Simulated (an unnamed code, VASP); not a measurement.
## NiTe2 in two plane-wave programs

Aim: how closely do two programs agree when they are given the same cell, functional and k mesh?

Method: plane waves, with VASP 6.6.1 beside it; zone-centre phonons at LDA, DFT+U and relaxation of cell and atoms at PBEsol, DFT+U, in the unnamed code.

The database entry behind the starting cell is an old determination (1938), so it need not match the best structure at ambient conditions.

### 1. Starting point

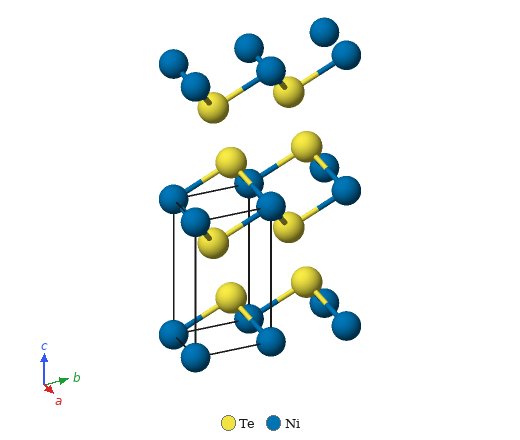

The starting structure, seen slightly off an axis (tellurium yellow, nickel blue). 1×2×2 cells are drawn. Bonds to atoms that aren't drawn are left out. Some periodic images of atoms are drawn too.

As a file:

```cif
data_structure
_symmetry_space_group_name_H-M 'P 1'
_symmetry_Int_Tables_number 1
_cell_length_a 3.7437
_cell_length_b 3.7437
_cell_length_c 5.0959
_cell_angle_alpha 90.000
_cell_angle_beta 90.000
_cell_angle_gamma 120.000
_cell_volume 61.85
loop_
_atom_site_label
_atom_site_type_symbol
_atom_site_fract_x
_atom_site_fract_y
_atom_site_fract_z
_atom_site_occupancy
Te1 Te 0.66667 0.33333 0.74951 1
Te2 Te 0.33333 0.66667 0.25049 1
Ni3 Ni 0.00000 0.00000 0.00000 1
```

### 2. VASP: zone-centre phonons, LDA, DFT+U

Second derivatives magnify differences that forces hide, and they need a tight electronic threshold.

Lines of VASP's logs that name or quote its potential files are left out.

Input file INCAR:

```
SYSTEM = NiTe2
PREC = Accurate
ENCUT = 450
EDIFF = 1E-08
NELM = 100
ISMEAR = 0
SIGMA = 0.05
LREAL = .FALSE.
ALGO = Normal
GGA = CA
NBANDS = 19
ISPIN = 2
MAGMOM = 0 0 1
LDAU = .TRUE.
LDAUTYPE = 2
LDAUL = -1 2
LDAUU = 0 6.2
LDAUJ = 0 0
LDAUPRINT = 1
LASPH = .TRUE.
LMAXMIX = 4
LORBIT = 11
LWAVE = .FALSE.
LCHARG = .FALSE.
KPAR = 4
IBRION = 6
NFREE = 2
POTIM = 0.015
NSW = 1
ISIF = 2
```

Input file POSCAR:

```
NiTe2
1.0
    3.7437419135      0.0000000000      0.0000000000
   -1.8718709568      3.2421756023      0.0000000000
    0.0000000000      0.0000000000      5.0958990950
Te Ni
2 1
Direct
    0.6666666667      0.3333333333      0.7495117784
    0.3333333333      0.6666666667      0.2504882216
    0.0000000000      0.0000000000      0.0000000000
```

Input file KPOINTS:

```
Automatic mesh
0
Gamma
10 10 6
0 0 0
```

PAW data sets: Te and Ni (LDA family, release 64).

Run with:

```console
> mpirun -np 4 vasp_std
```

Numbers of over 12 decimals in the logs are rounded to 6 here.

The program printed:

```text
[banner, memory and clock lines left out]
running    4 mpi-ranks, on    1 nodes
 distrk:  each k-point on    1 cores,    4 groups
 distr:  one band on    1 cores,    1 groups

 POSCAR found type information on POSCAR TeNi
 POSCAR found :  2 types and       3 ions
 LDA part: xc-table for (Slater(with rela. corr.)+CA(PZ))
 , standard interpolation
 POSCAR, INCAR and KPOINTS ok, starting setup
 FFT: planning ... GRIDC
 FFT: planning ... GRID_SOFT
 FFT: planning ... GRID
 WAVECAR not read
 entering main loop
       N       E                     dE             d eps       ncg     rms          rms(c)
DAV:   1     0.113548211942E+03    0.11355E+03   -0.82042E+03  5480   0.956E+02
DAV:   2    -0.339689921662E+01   -0.11695E+03   -0.11219E+03  5866   0.219E+02
DAV:   3    -0.114466282759E+02   -0.80497E+01   -0.79445E+01  6579   0.683E+01
DAV:   4    -0.116066588564E+02   -0.16003E+00   -0.15967E+00  6611   0.903E+00
DAV:   5    -0.116107579642E+02   -0.40991E-02   -0.40989E-02  6542   0.154E+00    0.136E+01
DAV:   6    -0.116078795585E+02    0.28784E-02   -0.12361E+00  6153   0.177E+01    0.758E+00
DAV:   7    -0.119078427547E+02   -0.29996E+00   -0.25031E+00  6980   0.354E+01    0.709E+00
DAV:   8    -0.115313455554E+02    0.37650E+00   -0.17930E+00  6022   0.257E+01    0.211E+00
DAV:   9    -0.115470036073E+02   -0.15658E-01   -0.78262E-02  7085   0.377E+00    0.778E-01
DAV:  10    -0.115482668362E+02   -0.12632E-02   -0.73467E-03  7482   0.914E-01    0.427E-01
DAV:  11    -0.115486475824E+02   -0.38075E-03   -0.21951E-03  7197   0.607E-01    0.141E-01
DAV:  12    -0.115486975512E+02   -0.49969E-04   -0.53317E-04  7597   0.327E-01    0.726E-02
DAV:  13    -0.115487209219E+02   -0.23371E-04   -0.66254E-05  7074   0.888E-02    0.288E-02
DAV:  14    -0.115487299399E+02   -0.90180E-05   -0.99404E-06  8105   0.377E-02    0.162E-02
DAV:  15    -0.115487362202E+02   -0.62803E-05   -0.72592E-06  7554   0.505E-02    0.718E-03
DAV:  16    -0.115487365040E+02   -0.28385E-06   -0.14223E-06  6591   0.115E-02    0.388E-03
DAV:  17    -0.115487365745E+02   -0.70456E-07   -0.15332E-07  7174   0.663E-03    0.162E-03
DAV:  18    -0.115487366100E+02   -0.35482E-07   -0.74215E-08  7289   0.480E-03    0.706E-04
DAV:  19    -0.115487366100E+02   -0.48203E-10   -0.23908E-08  4151   0.236E-03
   1 F= -.11548737E+02 E0= -.11548125E+02  d E =-.122371E-02  mag=    -0.0000
[... from here on, the cycles between the ionic steps are left out ...]
   2 F= -.11548224E+02 E0= -.11547592E+02  d E =-.126267E-02  mag=    -0.0000
   3 F= -.11548224E+02 E0= -.11547592E+02  d E =-.126266E-02  mag=    -0.0000
   4 F= -.11547864E+02 E0= -.11547223E+02  d E =-.128138E-02  mag=     0.0000
   5 F= -.11547831E+02 E0= -.11547236E+02  d E =-.119064E-02  mag=    -0.0000
   6 F= -.11547781E+02 E0= -.11547167E+02  d E =-.122777E-02  mag=    -0.0000
   7 F= -.11547781E+02 E0= -.11547167E+02  d E =-.122796E-02  mag=     0.0000
   8 F= -.11547880E+02 E0= -.11547266E+02  d E =-.122801E-02  mag=     0.0000
 Finite differences progress:
  Degree of freedom:   4/  4
  Displacement:        1/  2
  Total:               7/  8
 bond charge predicted
       N       E                     dE             d eps       ncg     rms          rms(c)
DAV:   1    -0.115461669781E+02    0.17127E-02   -0.45111E+00  5676   0.123E+01    0.378E-01
DAV:   2    -0.115481992825E+02   -0.20323E-02   -0.25584E-02  5800   0.138E+00    0.184E-01
DAV:   3    -0.115481706114E+02    0.28671E-04   -0.25428E-03  6762   0.950E-01    0.165E-01
DAV:   4    -0.115479335585E+02    0.23705E-03   -0.10944E-03  6350   0.655E-01    0.834E-02
DAV:   5    -0.115478797415E+02    0.53817E-04   -0.12133E-04  6840   0.117E-01    0.133E-02
DAV:   6    -0.115478797991E+02   -0.57597E-07   -0.59221E-06  8362   0.197E-02    0.601E-03
DAV:   7    -0.115478797228E+02    0.76301E-07   -0.39509E-07  6602   0.761E-03    0.290E-03
DAV:   8    -0.115478797097E+02    0.13039E-07   -0.82105E-08  6554   0.345E-03    0.603E-04
DAV:   9    -0.115478797106E+02   -0.86015E-09   -0.79901E-09  3192   0.830E-04
   9 F= -.11547880E+02 E0= -.11547266E+02  d E =-.122803E-02  mag=    -0.0000
 Finite differences progress:
  Degree of freedom:   4/  4
  Displacement:        2/  2
  Total:               8/  8
```

Hardware: 4 MPI ranks of AMD EPYC 7R43 (Zen 3), shared host.

OUTCAR, selected parts (step 2):

```text
ion  position               nearest neighbor table
   1  0.667  0.333  0.750-   3 2.51   3 2.51   3 2.51   2 3.34   2 3.34   2 3.34   2 3.35   2 3.35
                             2 3.35
   2  0.333  0.667  0.250-   3 2.51   3 2.51   3 2.51   1 3.34   1 3.34   1 3.34   1 3.35   1 3.35
                             1 3.35
   3  0.000  0.000  0.000-   1 2.51   2 2.51   1 2.51   2 2.51   1 2.51   2 2.51

  LATTYP: Found a hexagonal cell.
 ALAT       =     3.7437419135
 C/A-ratio  =     1.3611779906

 Subroutine GETGRP returns: Found 12 space group operations
 (whereof 12 operations were pure point group operations)

The static configuration has the point symmetry D_3d.

 Found     72 irreducible k-points:

   k-points           NKPTS =     72   k-points in BZ     NKDIM =     72   number of bands    NBANDS=     19

   dimension x,y,z NGX =    28 NGY =   28 NGZ =   36
   dimension x,y,z NGXF=    56 NGYF=   56 NGZF=   72

   ENCUT  =  450.0 eV  33.07 Ry    5.75 a.u.   6.48  6.48  8.81*2*pi/ulx,y,z

   NELECT =      22.0000    total number of electrons

 k-points in reciprocal lattice and weights: Automatic mesh
   0.00000000  0.00000000  0.00000000       0.002
   0.10000000  0.00000000  0.00000000       0.010
   0.20000000  0.00000000  0.00000000       0.010
   0.30000000 -0.00000000  0.00000000       0.010
   0.40000000 -0.00000000  0.00000000       0.010
   0.50000000 -0.00000000  0.00000000       0.005
   0.10000000  0.10000000  0.00000000       0.010
   0.20000000  0.10000000  0.00000000       0.020
   0.30000000  0.10000000  0.00000000       0.020
[...]
0.40000000  0.20000000  0.50000000       0.010
   0.30000000  0.30000000  0.50000000       0.010

atom =   3  type =  2  l = 2

 onsite density matrix

spin component  1

  0.8931  0.0000  0.0000  0.0642 -0.0000
  0.0000  0.8486  0.0000 -0.0000  0.0642
  0.0000  0.0000  0.9337  0.0000  0.0000
  0.0642 -0.0000  0.0000  0.8486 -0.0000
 -0.0000  0.0642  0.0000 -0.0000  0.8931
[...]
16      16.0797      0.00000
    ...

 k-point     5 :       0.4000   -0.0000    0.0000
  band No.  band energies     occupation
    ...
      7       5.5674      1.00000
      8       5.8005      1.00000
      9       6.1674      1.00000
     10       6.5763      1.00000
     11       7.2308      1.00000
     12       9.3469      0.00024
     13      11.4915      0.00000
     14      12.5040      0.00000
     15      15.4466      0.00000
     16      15.6015      0.00000
    ...

 k-point     6 :       0.5000   -0.0000    0.0000
  band No.  band energies     occupation
    ...
      8       5.8061      1.00000
      9       5.9239      1.00000
     10       6.1606      1.00000
     11       6.8506      1.00000
     12       8.9731      1.00000
     13      11.4959      0.00000
     14      12.3753      0.00000
     15      15.3330      0.00000
     16      15.4409      0.00000
     17      15.6378      0.00000
    ...

 spin component 2
 k-point     1 :       0.0000    0.0000    0.0000
  band No.  band energies     occupation
    ...
      4       4.6827      1.00000
      5       4.6827      1.00000
      6       5.8039      1.00000
      7       5.8039      1.00000
      8       6.3590      1.00000
      9       9.7794      0.00000
     10       9.7794      0.00000
     11      10.1209      0.00000
     12      10.1209      0.00000
     13      12.0151      0.00000
    ...

 k-point     2 :       0.1000    0.0000    0.0000
  band No.  band energies     occupation
    ...
      6       5.7656      1.00000
      7       5.7892      1.00000
      8       6.3305      1.00000
      9       8.5049      1.00000
     10       8.9932      1.00000
     11      10.0264      0.00000
     12      10.7661      0.00000
     13      11.8197      0.00000
     14      13.6582      0.00000
     15      15.2349      0.00000
    ...

 k-point     3 :       0.2000    0.0000    0.0000
  band No.  band energies     occupation
    ...
      7       5.6991      1.00000
      8       6.1983      1.00000
      9       7.0128      1.00000
     10       8.0778      1.00000
     11       9.1585      0.96706
     12      11.2150      0.00000
     13      11.2516      0.00000
     14      13.6136      0.00000
     15      15.9476      0.00000
     16      16.4143      0.00000
    ...

 k-point     4 :       0.3000   -0.0000    0.0000
  band No.  band energies     occupation
    ...
      7       5.5575      1.00000
      8       5.9510      1.00000
      9       6.4175      1.00000
     10       7.2584      1.00000
     11       8.1223      1.00000
     12      10.2579      0.00000
     13      11.4458      0.00000
     14      12.9096      0.00000
     15      15.8179      0.00000
     16      16.0797      0.00000
    ...

  Total        0.0013688      0.0013688     -0.0049134     -0.0000000     -0.0000000     -0.0000000
  in kB        0.0354549      0.0354549     -0.1272710     -0.0000000     -0.0000000     -0.0000000
  external PRESSURE =      -0.0187870 kB  Pullay stress =       0.0000000 kB

  energy-cutoff  :      450.00
  volume of cell :       61.85
      direct lattice vectors                 reciprocal lattice vectors
     3.743741914  0.000000000  0.000000000     0.267112430  0.154217433  0.000000000
    -1.871870957  3.242175602  0.000000000     0.000000000  0.308434867  0.000000000
     0.000000000  0.000000000  5.095899095     0.000000000  0.000000000  0.196236225

 POSITION                                       TOTAL-FORCE (eV/Angst)
 -----------------------------------------------------------------------------------
      1.87187      1.08073      3.81944         0.000000      0.000000     -0.056428
     -0.00000      2.16145      1.27646         0.000000      0.000000     -0.058329
      0.00000      0.00000     -0.01500        -0.000000     -0.000000      0.114757
 -----------------------------------------------------------------------------------
    total drift:                               -0.000004      0.000000     -0.000927

  FREE ENERGIE OF THE ION-ELECTRON SYSTEM (eV)
  ---------------------------------------------------
  free  energy   TOTEN  =       -11.5478797106 eV

  energy  without entropy=      -11.5466516764  energy(sigma->0) =      -11.54726569

 Eigenvectors and eigenvalues of the dynamical matrix
 ----------------------------------------------------

   1 f  =    6.610011 THz    41.531927 2PiTHz  220.486247 cm-1    27.336798 meV
             X         Y         Z           dx          dy          dz
      1.871871  1.080725  3.819436    -0.223946    0.208555   -0.000000
     -0.000000  2.161450  1.276463    -0.223946    0.208555    0.000000
      0.000000  0.000000  0.000000     0.659725   -0.614385    0.000000

   2 f  =    6.610011 THz    41.531927 2PiTHz  220.486247 cm-1    27.336798 meV
             X         Y         Z           dx          dy          dz
      1.871871  1.080725  3.819436     0.208555    0.223946    0.000000
     -0.000000  2.161450  1.276463     0.208555    0.223946   -0.000000
      0.000000  0.000000  0.000000    -0.614385   -0.659725    0.000000

   3 f  =    6.263119 THz    39.352337 2PiTHz  208.915161 cm-1    25.902167 meV
             X         Y         Z           dx          dy          dz
      1.871871  1.080725  3.819436     0.000000   -0.000000   -0.306399
     -0.000000  2.161450  1.276463     0.000000   -0.000000   -0.306399
      0.000000  0.000000  0.000000    -0.000000    0.000000    0.901243

   4 f  =    4.784560 THz    30.062280 2PiTHz  159.595759 cm-1    19.787343 meV
             X         Y         Z           dx          dy          dz
      1.871871  1.080725  3.819436    -0.000000    0.000000    0.707107
     -0.000000  2.161450  1.276463    -0.000000   -0.000000   -0.707107
      0.000000  0.000000  0.000000     0.000000    0.000000   -0.000000

   5 f  =    3.038089 THz    19.088876 2PiTHz  101.339741 cm-1    12.564521 meV
             X         Y         Z           dx          dy          dz
      1.871871  1.080725  3.819436    -0.517471    0.481896   -0.000000
     -0.000000  2.161450  1.276463     0.517471   -0.481896    0.000000
      0.000000  0.000000  0.000000     0.000000    0.000000    0.000000

   6 f  =    3.038089 THz    19.088876 2PiTHz  101.339741 cm-1    12.564521 meV
             X         Y         Z           dx          dy          dz
      1.871871  1.080725  3.819436    -0.481896   -0.517471    0.000000
     -0.000000  2.161450  1.276463     0.481896    0.517471   -0.000000
      0.000000  0.000000  0.000000    -0.000000    0.000000    0.000000

   7 f/i=    0.002698 THz     0.016954 2PiTHz    0.090007 cm-1     0.011159 meV
             X         Y         Z           dx          dy          dz
      1.871871  1.080725  3.819436    -0.091330    0.630881    0.000000
     -0.000000  2.161450  1.276463    -0.091330    0.630881    0.000000
      0.000000  0.000000  0.000000    -0.062005    0.428311    0.000000

   8 f/i=    0.002698 THz     0.016954 2PiTHz    0.090007 cm-1     0.011159 meV
             X         Y         Z           dx          dy          dz
      1.871871  1.080725  3.819436     0.630881    0.091330    0.000000
     -0.000000  2.161450  1.276463     0.630881    0.091330    0.000000
      0.000000  0.000000  0.000000     0.428311    0.062005    0.000000

   9 f/i=    0.006297 THz     0.039564 2PiTHz    0.210039 cm-1     0.026041 meV
             X         Y         Z           dx          dy          dz
      1.871871  1.080725  3.819436    -0.000000    0.000000   -0.637275
     -0.000000  2.161450  1.276463    -0.000000    0.000000   -0.637275
      0.000000  0.000000  0.000000    -0.000000    0.000000   -0.433314

 ELASTIC MODULI CONTR FROM IONIC RELAXATION (kBar)
 Direction    XX          YY          ZZ          XY          YZ          ZX
 --------------------------------------------------------------------------------
 XX        -185.7853    -55.9869   -212.2127      0.0000    140.3275     -0.0000
 YY         -55.9869   -185.7853   -212.2127      0.0000   -140.3275      0.0000
 ZZ        -212.2127   -212.2127   -372.5343      0.0000     -0.0000      0.0000
 XY           0.0000      0.0000      0.0000    -64.8992      0.0000    140.3275
 YZ         140.3275   -140.3275     -0.0000      0.0000   -303.4214      0.0000
 ZX          -0.0000      0.0000      0.0000    140.3275      0.0000   -303.4213
 --------------------------------------------------------------------------------

 total charge
# of ion       s       p       d       tot
------------------------------------------
    1        1.411   1.881   0.078   3.370
    2        1.411   1.881   0.078   3.370
    3        0.447   0.542   8.796   9.785
--------------------------------------------------
tot          3.270   4.304   8.951  16.525

 magnetization (x)
# of ion       s       p       d       tot
------------------------------------------
    1        0.000  -0.000  -0.000  -0.000
    2        0.000  -0.000  -0.000  -0.000
    3        0.000   0.000   0.000   0.000
--------------------------------------------------
tot          0.000  -0.000   0.000   0.000
```

CONTCAR:

```
NiTe2
   1.00000000000000
     3.7437419135000001    0.0000000000000000    0.0000000000000000
    -1.8718709568000000    3.2421756023000001    0.0000000000000000
     0.0000000000000000    0.0000000000000000    5.0958990950000000
  Te              Ni
     2     1
Direct
     0.6666666667000030    0.3333333332999970    0.7495117783999987
     0.3333333332999970    0.6666666667000030    0.2504882216000013
     0.0000000000000000    0.0000000000000000   -0.0029435433709270
```

(Part 1 of 2 ends here.)

[Lines on the potential files, build, host, timing and source positions are cut from VASP's logs without a mark.]

[Logs are printed without paths, hosts, clocks, repeated set-up lines and the standing remarks that a program may print on its own settings, such as how far it seeks lower states.]

[Hosts, paths, dates, database ids (printed as entryN), source tags and the programs' standing remarks are cut or masked in the printed files.]
